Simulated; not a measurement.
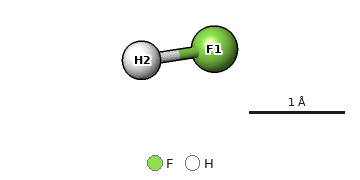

Figure 1. The starting structure (ball-and-stick view, seen at a tilt; atoms are numbered from 1 in the order of the input). Bond lengths as drawn: F–H 0.93 Å.

**Geometry relaxation, with input and output: HF**

System: HF.
Method: RKS PBE0-D4/def2-TZVP.

Figures and captions count atoms from 1; the log counts them from 0 in places.

Input:
```yaml
crystal:
  periodic: [false, false, false]
  atoms:
    - {symbol: F, position_ang: [-2.395854, -0.192443, 0.352097]}
    - {symbol: H, position_ang: [-1.489883, -0.129553, 0.150593]}
basis:
  gaussian: {orbitals: def2-TZVP}
hamiltonian: {xc: pbe0, dispersion: d4}
relax: {f_tol: 0.005, max_steps: 200}
```

Launched with:
```bash
dft run in.yaml --threads 2 --pin off --events-out ev --progress --plain --max-ram 4352MiB
```

What the program printed:
```
Functional definition: PBE0
  name "PBE0"
  cite "Adamo & Barone, J. Chem. Phys. 110, 6158 (1999) doi:10.1063/1.478522"
  cite "Perdew, Burke & Ernzerhof, Phys. Rev. Lett. 77, 3865 (1996) doi:10.1103/PhysRevLett.77.3865"
  parent pbe
  parameter a = 0.25
  parameter kappa = 0.804
  parameter beta = 0.06672455060314922
  exchange = (1 - a)*pbe_x(kappa = kappa, mu = beta*pi^2/3) + a*exact_x
  correlation = pbe_c(beta = beta)
200 factors; their error is unknown
mean field evaluation 1: about -2730.4185 eV, gradient 3.2e1 eV
mean field evaluation 2: about -2729.1256 eV, gradient 4.6e1 eV
mean field evaluation 4: about -2731.7859 eV, gradient 1.3e-1 eV
mean field evaluation 8: about -2731.7986 eV, gradient 1.2e-2 eV
mean field -2731.79862447 eV, -100.3917477696 hartree, gradient 6.9e-6 eV, S^2 0.000000; 0 other end points of the search recorded, 0 dependent functions left out
the calculation of the forces begins
reference -2731.79863306 eV, -100.3917480852 hartree; 5, 5 occupied and 32, 32 virtual orbitals, 200 factors
relax step   1: F+E_penalty+E_count = -2731.80014110 eV  Δ(F+E_penalty+E_count) = +0.000e0 eV  max|allowed force component| = 5.804e-1 eV/Å  Δτ_max = 0.0000 Å  (21 SCF iters, accepted)
these checks for a lower state are left out or cut short: starts, cluster_reference, orbital_swaps, neighbouring_geometries, increment
200 factors; their error is unknown
mean field evaluation 16: about -2731.7889 eV, gradient 7.3e-4 eV
mean field -2731.80156655 eV, -100.3918558891 hartree, gradient 2.5e-5 eV, S^2 0.000000; 0 other end points of the search recorded, 0 dependent functions left out
the calculation of the forces begins
reference -2731.80157502 eV, -100.3918562003 hartree; 5, 5 occupied and 32, 32 virtual orbitals, 200 factors
relax step   2: F+E_penalty+E_count = -2731.80308053 eV  Δ(F+E_penalty+E_count) = -2.939e-3 eV  max|allowed force component| = 1.230e-1 eV/Å  Δτ_max = 0.0040 Å  (25 SCF iters, accepted)
these checks for a lower state are left out or cut short: starts, cluster_reference, orbital_swaps, neighbouring_geometries, increment
200 factors; their error is unknown
mean field -2731.80169989 eV, -100.3918607893 hartree, gradient 2.5e-5 eV, S^2 0.000000; 0 other end points of the search recorded, 0 dependent functions left out
the calculation of the forces begins
reference -2731.80170833 eV, -100.3918610994 hartree; 5, 5 occupied and 32, 32 virtual orbitals, 200 factors
relax step   3: F+E_penalty+E_count = -2731.80321317 eV  Δ(F+E_penalty+E_count) = -1.326e-4 eV  max|allowed force component| = 3.294e-3 eV/Å  Δτ_max = 0.0011 Å  (25 SCF iters, accepted)
200 factors; their error is unknown
mean field evaluation 32: about -2731.7890 eV, gradient 2.0e-5 eV
```

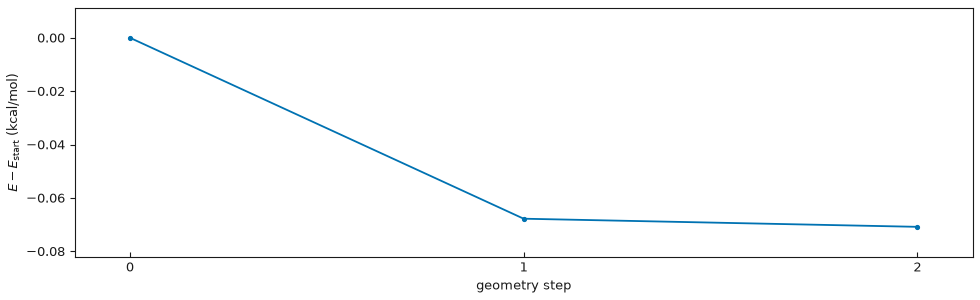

Figure 2. Progress of the relaxation, step by step (the first geometry is step 0 here and step 1 in the log). The largest moves after the best rigid fit, 0.005 Å, are those of F1 and H2. By element the largest moves are H 0.005 Å, F 0.005 Å. Among the contacts that change: F1–H2 0.930 → 0.920 Å. After 2 geometry steps the energy has fallen by 0.07 kcal/mol. Largest force component: 0.58 eV/Å at the start, 0.0033 eV/Å at the end. (Atoms are counted from 1 in the order of the input.)

```
mean field -2731.80169989 eV, -100.3918607893 hartree, gradient 2.5e-5 eV, S^2 0.000000; 1 other end points of the search recorded, 0 dependent functions left out
the calculation of the forces begins
reference -2731.80170833 eV, -100.3918610994 hartree; 5, 5 occupied and 32, 32 virtual orbitals, 200 factors
Total energy: -2731.80322160 eV, -100.3919167112 hartree
Atom 0 at    -2.390867    -0.192097     0.350988 Å, force    -0.003294    -0.000229     0.000733 eV/Å
Atom 1 at    -1.494870    -0.129899     0.151702 Å, force     0.003294     0.000229    -0.000733 eV/Å
Dipole moment:     0.390350     0.027097    -0.086821 e Å
```

Trajectory as extended XYZ (Å, eV, eV/Å), 3 frames, from step=1 to step=3:
```
2
Properties=species:S:1:pos:R:3:forces:R:3 step=1 energy=-2731.80014
F    -2.3959   -0.1924    0.3521    0.5804   0.0403  -0.1291
H    -1.4899   -0.1296    0.1506   -0.5804  -0.0403   0.1291
2
Properties=species:S:1:pos:R:3:forces:R:3 step=2 energy=-2731.80308
F    -2.3919   -0.1922    0.3512    0.1230   0.0085  -0.0274
H    -1.4938   -0.1298    0.1515   -0.1230  -0.0085   0.0274
2
Properties=species:S:1:pos:R:3:forces:R:3 step=3 energy=-2731.80321
F    -2.3909   -0.1921    0.3510   -0.0033  -0.0002   0.0007
H    -1.4949   -0.1299    0.1517    0.0033   0.0002  -0.0007
```

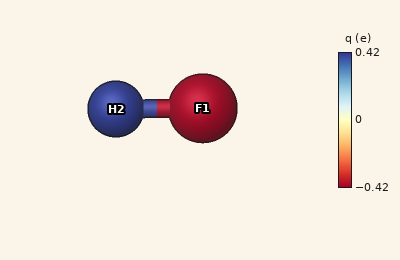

Figure 3. Mulliken charges, as the colour of each atom (ball-and-stick view, seen on its broad side; atoms are numbered from 1 in the order of the input). By element: F −0.40 and H +0.40 e.

Key numbers:

```json
{"quantity": "outcome", "value": "converged"}
{"quantity": "total energy", "value": "−2731.8032 eV"}
{"quantity": "mean-field energy", "value": "−2731.8017 eV"}
{"quantity": "dispersion energy", "value": "−0.0015 eV"}
{"quantity": "SCF solution under orbital rotations", "value": "stable"}
{"quantity": "largest force (length of the vector) at the end", "value": "0.003 eV/Å"}
{"quantity": "dipole moment", "value": "1.93 D"}
{"quantity": "hardware", "value": "2 threads of Arm Neoverse V2, 23 GiB of memory available, shared host"}
{"quantity": "peak memory", "value": "0.4 GiB"}
```

The PBE0-D4/def2-TZVP relaxation behind this (2 atoms in its input) took 0.5 s on 2 threads of Arm Neoverse V2. The machine was shared with other jobs. The program was a development build.
